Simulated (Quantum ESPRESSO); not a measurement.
# Structure of SnO₂

SnO₂, tetragonal, space group P4₂/mnm (No. 136); a = 4.829 Å and c = 3.242 Å. The picture shows the structure after relaxing cell and atoms with PBE in Quantum ESPRESSO.

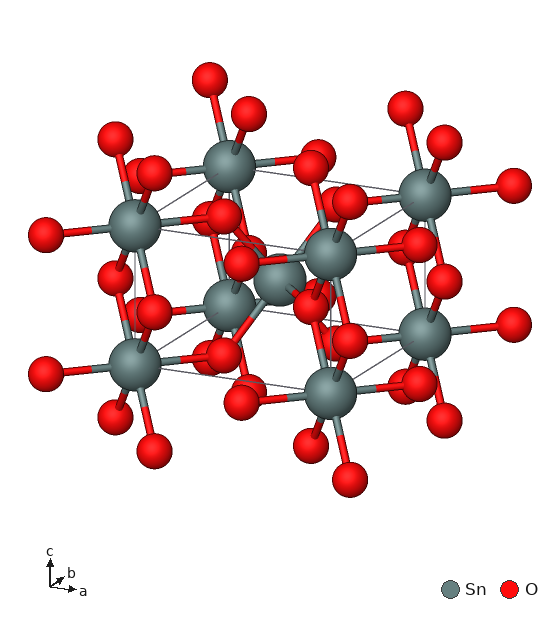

The frame is the conventional cell. Atoms beyond the cell are drawn where they complete the neighbours of those inside.

**How many O atoms surround each Sn, and how are they arranged?** Six O, at the corners of a distorted octahedron, 2.09 Å away.

**And seen from O: to which atoms is it bound?** To three Sn.

**Which formula do these two numbers give?** Each Sn has 6 bonds to O and each O has 3 to Sn, so there are 6/3 = 2 O for each Sn: SnO₂.

Measured cost: 77 s on 4 MPI ranks of Arm Neoverse V2, shared host (Quantum ESPRESSO's pw.x, cell relaxation, PBE, SnO2, 6 atoms, k-mesh 5×5×7, cutoff 816.3 eV).

[This study's Quantum ESPRESSO runs used version 7.5.]
